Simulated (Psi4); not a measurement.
**O3 (ozone) at PBE0/def2-SVP**

Wanted: energy and forces of O3 (ozone). 

The results are computed with Psi4 1.11.

4 further runs of the same task are left out: 4 that didn't finish.

**Measured values to compare with.**

From NIST CCCBDB, for the gas: dipole moment 0.53 D.

The runs below are set against these values where they give the same quantity.

## 1. Starting point

O3 has 3 atoms, charge 0, and is taken as a singlet. As SMILES, `O=[O+][O-]`. The shape is that of a PBE0-D4/def2-TZVP optimisation.

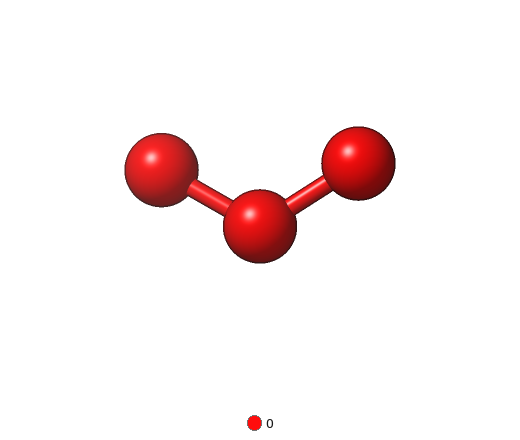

The structure, seen from a chosen angle (oxygen red).

## 2. Energy and gradient at PBE0/def2-SVP

input.inp reads:

```
memory 1600 mb

molecule {
  0 1
  O
  O 1 1.237951
  O 2 1.237944 1 118.38229
  symmetry c1
}

set basis def2-SVP
set reference rks
set puream true
set e_convergence 1e-09
set d_convergence 1e-08
set scf_type pk
set dft_radial_points 99
set dft_spherical_points 590

e_tot, wfn = gradient('pbe0', return_wfn=True)
oeprop(wfn, 'QUADRUPOLE', 'LOWDIN_CHARGES', 'MAYER_INDICES')
print_variables()
```

Launch:

```
$ psi4 input.inp input.out -n 1
```

input.out:

```text
[...]
  Running in c1 symmetry.
[...]
  Nuclear repulsion =   70.641652559742099
[...]
  Multiplicity = 1
[...]
  Nalpha       = 12
  Nbeta        = 12
[...]
    Number of basis functions: 42
[...]
   @RKS iter   1:  -224.85862192992764   -6.06044e-02   1.52162e-02 DIIS/ADIIS
[...]
   @RKS iter  10:  -224.99837691851087   -4.32010e-12   6.09754e-09 DIIS
[...]
    Orbital Energies [Eh]
    ---------------------
    Doubly Occupied:
       1A    -19.509742     2A    -19.320248     3A    -19.320121
       4A     -1.418718     5A     -1.137063     6A     -0.780275
       7A     -0.636779     8A     -0.620853     9A     -0.608170
      10A     -0.376927    11A     -0.362408    12A     -0.347893
[...]
  @RKS Final Energy:  -224.99837691851087
   => Energetics <=
    Nuclear Repulsion Energy =             70.6416525597420986
    One-Electron Energy =                -448.6967584926026120
    Two-Electron Energy =                 172.2676858168472052
    DFT Exchange-Correlation Energy =     -19.2109568024975879
    Empirical Dispersion Energy =           0.0000000000000000
    VV10 Nonlocal Energy =                  0.0000000000000000
    Total Energy =                       -224.9983769185108713
[...]
  -Total Gradient:
     Atom            X                  Y                   Z
    ------   -----------------  -----------------  -----------------
       1        0.000248986411     0.005039934071    -0.000000000000
       2       -0.004796417995    -0.002865930445     0.000000000000
       3        0.004547465893    -0.002173983277     0.000000000000
[...]
 Multipole Moments:
 ------------------------------------------------------------------------------------
     Multipole            Electronic (a.u.)      Nuclear  (a.u.)        Total (a.u.)
 ------------------------------------------------------------------------------------
 L = 1.  Multiply by 2.5417464519 to convert [e a0] to [Debye]
 Dipole X            :         -0.2200784            0.0000000           -0.2200784
 Dipole Y            :         -0.1312512            0.0000000           -0.1312512
 Dipole Z            :         -0.0000000            0.0000000           -0.0000000
 Magnitude           :                                                    0.2562447
 L = 2.  Multiply by 1.3450342976 to convert [e a0^2] to [Debye ang]
 Quadrupole XX       :        -34.5681796           22.5923797          -11.9757999
 Quadrupole XY       :         25.5684477          -25.0462658            0.5221819
[...]
```

Wall time 4.5 s (1 thread of Intel Xeon Platinum 8488C (Sapphire Rapids), shared host); peak memory 0.4 GiB.

## 3. Outcome

Level: PBE0/def2-SVP.

| quantity | value |
| --- | --- |
| total energy | -224.99838 Eh |
| dipole moment | 0.65 D |
| HOMO energy | -9.47 eV |
| LUMO energy | -4.69 eV |
| HOMO–LUMO gap | 4.77 eV |
| largest force on an atom | 0.287 eV/Å |

In words: The largest force is 0.29 eV/Å: the shape isn't a stationary point for this species at this level. The measured dipole moment is 0.53 D (NIST CCCBDB); the computed value is 0.12 D (23 %) too high.
